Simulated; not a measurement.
Single-point calculation of Al$_{8}$O

- system: Al$_{8}$O (defect cell, 9 atoms in the cell)
- method: DFT PBE+D3(BJ), scalar-relativistic, plane waves, PAW, PAW set soft_1, no spin polarisation

The structure derives from a Materials Project entry. Figures and captions count atoms from 1; the log counts them from 0 in places.

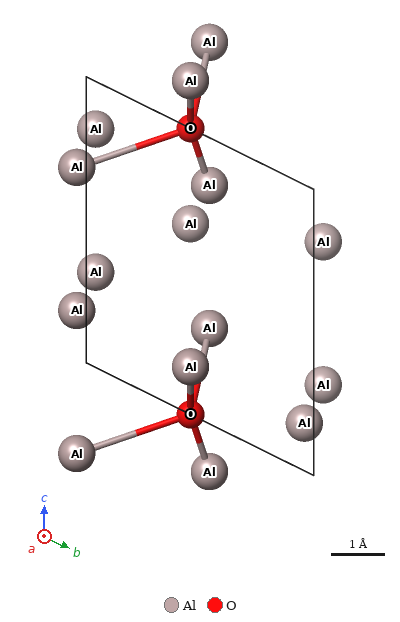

Figure 1. The structure as given in the input (ball-and-stick view of the cell of the calculation, along the a axis).

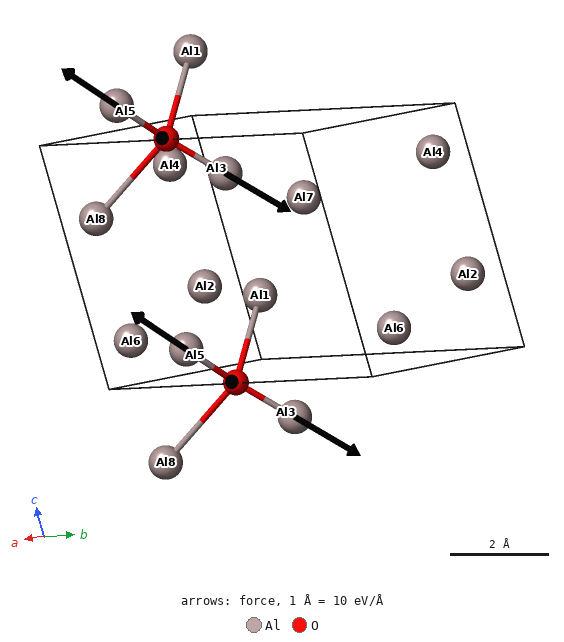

Figure 2. Forces on the atoms as black arrows (ball-and-stick view of the cell of the calculation, seen at an oblique angle; atoms are numbered from 1 in the order of the input); the smallest are left out. The largest act on Al3 (16.16 eV/Å); Al5 (16.13 eV/Å). The geometry is not a stationary point of this energy.

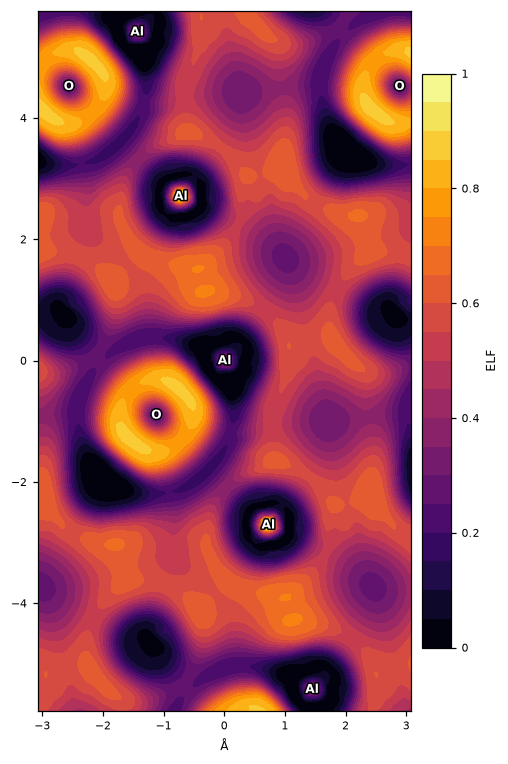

Figure 3. ELF on the (010) plane of the calculation cell. Al–O (1.44 Å): the ELF is about 0.80 at the midpoint. Core electrons are frozen (PAW), so the fields are smoothed inside the atomic spheres.

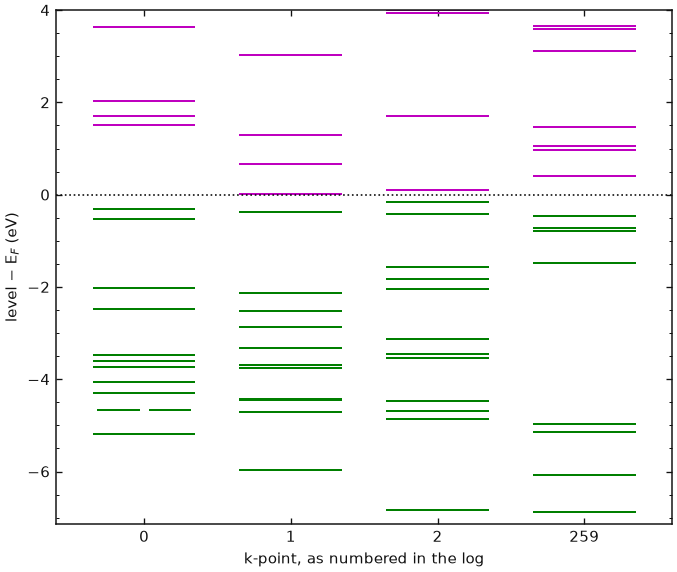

Figure 4. Kohn–Sham levels near the Fermi level (dotted) at the few k-points that the log prints; levels within 0.02 eV of each other stand side by side. The system is metallic on the full mesh.

The input and output of the run follow.

## Input file
```yaml
crystal:
  lattice:
    - [-1.4017850509, 2.4279629295, -4.6750895444]
    - [-1.4017850509, 2.4279629295, 4.6750895444]
    - [5.6071402037, -1.0e-10, 0.0]
  atoms:
    - { symbol: Al, position: [0.7916666667, 0.5416666667, 0.3333333333] }
    - { symbol: Al, position: [0.2916666667, 0.0416666667, 0.3333333333] }
    - { symbol: Al, position: [0.7916666667, 0.5416666667, 0.8333333333] }
    - { symbol: Al, position: [0.2916666667, 0.0416666667, 0.8333333333] }
    - { symbol: Al, position: [0.2083333333, 0.4583333333, 0.1666666667] }
    - { symbol: Al, position: [0.7083333333, 0.9583333333, 0.1666666667] }
    - { symbol: Al, position: [0.2083333333, 0.4583333333, 0.6666666667] }
    - { symbol: Al, position: [0.7083333333, 0.9583333333, 0.6666666667] }
    - { symbol: O, position: [0.9582983748, 0.4582983748, 0.999930083] }
basis:
  ecutwfc: 420
kpoints:
  mp_grid: { grid: [8, 8, 8] }
hamiltonian:
  xc: pbe
  pseudopotentials: { kind: paw, paw: { folder: soft_1 } }
  dispersion: d3bj
scf:
  occupations: { method: gaussian, width: 0.15 }
output:
  forces: true
  stress: true
  eigenvalues: true
  write_density: true
  write_potential: true
  elf: true
  volumetric_format: npy
```

Command:
```bash
dft run input.yaml --threads 4 --pin off --max-ram 8192MiB --backend cpu --events-out ev --progress --plain --runs-dir out
```

## Output
```
Engine: dft, aarch64-unknown-linux-gnu
Pseudopotentials: kind: paw
Pseudopotential: Al, paw, valence charge 3, recommended cutoff 420 eV (normal), [file]
Pseudopotential: O, paw, valence charge 6, recommended cutoff 420 eV (normal), [file]
Functional definition: PBE
  parameter kappa = 0.804
  parameter beta = 0.06672455060314922
  exchange = pbe_x(kappa = kappa, mu = beta*pi^2/3)
  correlation = pbe_c(beta = beta)
Crystal: 9 atoms, lattice volume = 127.293 Å³
Basis set: ecut = 420 eV, 2495 PW (Γ), exchange–correlation on 80×80×80 points (8 copies of the dense FFT grid, shifted against one another)
Bands: 24, of which v1, the nominal top of the filled ones, is band 15 counted from 1 (14 counted from 0)
Symmetry: 1 space group operations
Space group: P1 (ITA 1), of the structure as read, at distance tolerance 5.0e-5 Å
k-points: 260 of 512 (time reversal used)
Non-local potential: Al, projectors of the file, l = 0: 2, l = 1: 2, l = 2: 1
Non-local potential: O, projectors of the file, l = 0: 2, l = 1: 2, l = 2: 1
PAW form: soft (Blöchl's): semilocal exchange-correlation on the pseudo side does not see the compensation charge
PAW one-centre angular grid: Al, 110 points (default); XC on 64 Gauss nodes
PAW one-centre angular grid: O, 110 points (default); XC on 64 Gauss nodes
Initial density: superposition of atomic densities (chi_scale 0.1, normalization cell, long waves kept (reshape's long-wave potential 0.19 eV rms))
Initial wavefunctions: pseudopotential atomic-orbital guess
Functional: x = pbe(κ = 0.804, μ = 0.2195149727645171), c = pbe(β = 0.06672455060314922)
SCF iter   1: F=—  HF=-4867.008499 eV  |F-HF|=—  |Δ(HF+E_count)|=         —  Δρ=4.43e-2  dr2=5.26e0  ethr=3.10e-3  ⟨swp⟩=7.2  Hψ=36087  notcnv=0
preconditioner: auto → Kerker (q_TF=auto, 2.144 Å⁻¹)  [metal: Δε(μ)=0.004 eV  Ē_g=7.629 eV  σ=0.150 eV  W_gap=0.02  n_scr=16 (ndim 8)  ℏωp=17.4 eV  f_vac=0.000  D(μ)=3.36/eV (n_scr^D=16)]
SCF iter   2: F=—  HF=-4866.029189 eV  |F-HF|=—  |Δ(HF+E_count)|=   9.79e-1  Δρ=2.81e-2  dr2=1.90e0  ethr=3.10e-3  ⟨swp⟩=2.9  Hψ=13450  notcnv=0  defer=633
SCF iter   3: F=—  HF=-4865.426148 eV  |F-HF|=—  |Δ(HF+E_count)|=   6.03e-1  Δρ=1.78e-2  dr2=3.98e-1  ethr=3.10e-3  ⟨swp⟩=2.0  Hψ=11597  notcnv=0  defer=627
SCF iter   4: F=—  HF=-4865.337307 eV  |F-HF|=—  |Δ(HF+E_count)|=   8.88e-2  Δρ=3.22e-3  dr2=1.18e-2  ethr=1.33e-3  ⟨swp⟩=2.3  Hψ=11928  notcnv=0  defer=619
SCF iter   5: F=—  HF=-4865.334076 eV  |F-HF|=—  |Δ(HF+E_count)|=   3.23e-3  Δρ=8.63e-4  dr2=6.06e-4  ethr=3.93e-5  ⟨swp⟩=2.3  Hψ=11067  notcnv=0  defer=612
SCF iter   6: F=—  HF=-4865.333918 eV  |F-HF|=—  |Δ(HF+E_count)|=   1.58e-4  Δρ=7.92e-5  dr2=9.88e-6  ethr=2.02e-6  ⟨swp⟩=2.4  Hψ=8401  notcnv=0  defer=612
SCF iter   7: F=—  HF=-4865.333889 eV  |F-HF|=—  |Δ(HF+E_count)|=   2.93e-5  Δρ=1.17e-5  dr2=1.94e-7  ethr=3.29e-8  ⟨swp⟩=2.5  Hψ=8762  notcnv=0  defer=612
SCF iter   8: F=-4865.333889 eV  HF=-4865.333889 eV  |F-HF|=1.16e-9  |Δ(HF+E_count)|=   3.83e-8  Δρ=1.53e-6  dr2=2.90e-9  ethr=3.33e-10  ⟨swp⟩=14.5  Hψ=44125  notcnv=0
SCF 1 converged in 8 iterations: F = -4865.333889 eV  dr2 = 2.90e-9
  greatest PAW one-centre occupation: 0.906 electrons in one spin orbital (limit 2), on the O atom at site 8 (counted from 0), in its partial waves of l = 0
SCF converged after 8 iterations
Free energy (F): -4865.333889 eV
Harris-Foulkes:  -4865.333889 eV  (|F-HF|=1.16e-9)
Internal energy: -4865.292732 eV  (E = F + TS)
E sigma→0 (E₀):  -4865.313311 eV
Entropy (-TS):   -0.041157 eV (-4.573 meV/atom)
Fermi energy:    9.020121 eV
--- Per-component energies (eV) ---
  E_band       = 78.965634
  E_kinetic    = 376.254311
  E_local      = -552.268035  (includes V_loc(G=0)·N_el)
  E_nonlocal   = 140.389605
  E_hartree    = 263.127364
  E_xc         = -380.390978
  E_vxc        = -333.989311  (∫ρ·V_xc dr)
  E_paw        = -3923.740131  (= ΣΔE_a)
  E_vpaw       = -77.676447  (= ΣTr[D̂ρ^β])
  E_aug_tail   = 0.000814  (compensation charges beyond the density's cutoff)
  E_ewald      = -785.635894
  E_disp       = -3.029788  (pairwise vdW)
  E_smearing   = -0.041157  (= −TS)
  E_closure    = 0.000000  (closes the sum)
  Σ components = -4865.333889   (vs F -4865.333889, Δ=0.00e0)
--- Forces (eV/Å), atoms counted from 1 ---
  atom   1  Al     0.83233942    -0.06547343     0.34579735
  atom   2  Al     0.26426343     0.92063552     0.40476875
  atom   3  Al    -9.19684866    -2.26013902    13.09631028
  atom   4  Al     0.11481586    -0.51416040     0.28530050
  atom   5  Al     6.54635782     6.82194490   -13.06485488
  atom   6  Al     0.38809186    -0.35631748    -0.28502557
  atom   7  Al    -0.92974068     0.23168558    -0.40491278
  atom   8  Al    -0.35930485    -0.75332815    -0.34576616
  atom   9  O      2.34003155    -4.02485725    -0.03161744
  max |Σ_I F_I| component: 9.73e-6 eV/Å
--- Stress (GPa, compression-positive) ---
       19.775512       5.247144     -18.818991
        5.247144      13.705523     -10.855893
      -18.818990     -10.855892      39.412814
  P = ⅓ Tr σ = 24.2979 GPa (242.979 kbar)
--- Band table (eV; the first three rows and the last of 260) ---
  k-point 0: bands = ["-13.7545", "-1.7640", "-0.7621", "-0.1323", "0.4660", "3.8401", "4.3633", "4.3641", "4.7184", "4.9568", "5.2853", "5.4170", "5.5558", "6.5342", "7.0051", "8.4851", "8.7107", "10.5290", "10.7166", "11.0589", "12.6643", "15.4884", "16.0355", "16.1903"]
  k-point 1: bands = ["-13.7536", "-1.7514", "-0.7394", "-0.1078", "0.4410", "3.0434", "4.3119", "4.5641", "4.5920", "5.2743", "5.3317", "5.6945", "6.1429", "6.5099", "6.8837", "8.6528", "9.0316", "9.6832", "10.3099", "12.0434", "13.3771", "14.5627", "14.6846", "14.8269"]
  k-point 2: bands = ["-13.7516", "-1.7166", "-0.6830", "-0.0456", "0.3856", "2.1960", "4.1540", "4.3395", "4.5463", "5.4705", "5.5710", "5.8830", "6.9676", "7.1948", "7.4587", "8.5916", "8.8719", "9.1223", "10.7306", "12.9514", "13.0292", "13.0529", "13.5407", "14.5726"]
  k-point 259: bands = ["-13.7429", "-1.2321", "-0.8628", "-0.0097", "0.8353", "1.6307", "2.1437", "2.9511", "3.8803", "4.0441", "7.5354", "8.2296", "8.2888", "8.5517", "9.4211", "9.9785", "10.0653", "10.4875", "12.1325", "12.6143", "12.6800", "13.1843", "13.6191", "13.6960"]
```

## Results in brief

```csv
quantity,value
outcome,converged
electrons treated,30
free energy,−4865.3339 eV
Fermi energy,9.020 eV
gap on the k-point mesh,none (metallic)
pressure,24.30 GPa
largest force (length of the vector),16.162 eV/Å
hardware,"4 threads of Arm Neoverse N1, 98 GiB of memory available, shared host"
wall time,49 s (CPU time 3.2 min)
peak memory,0.89 GiB
```
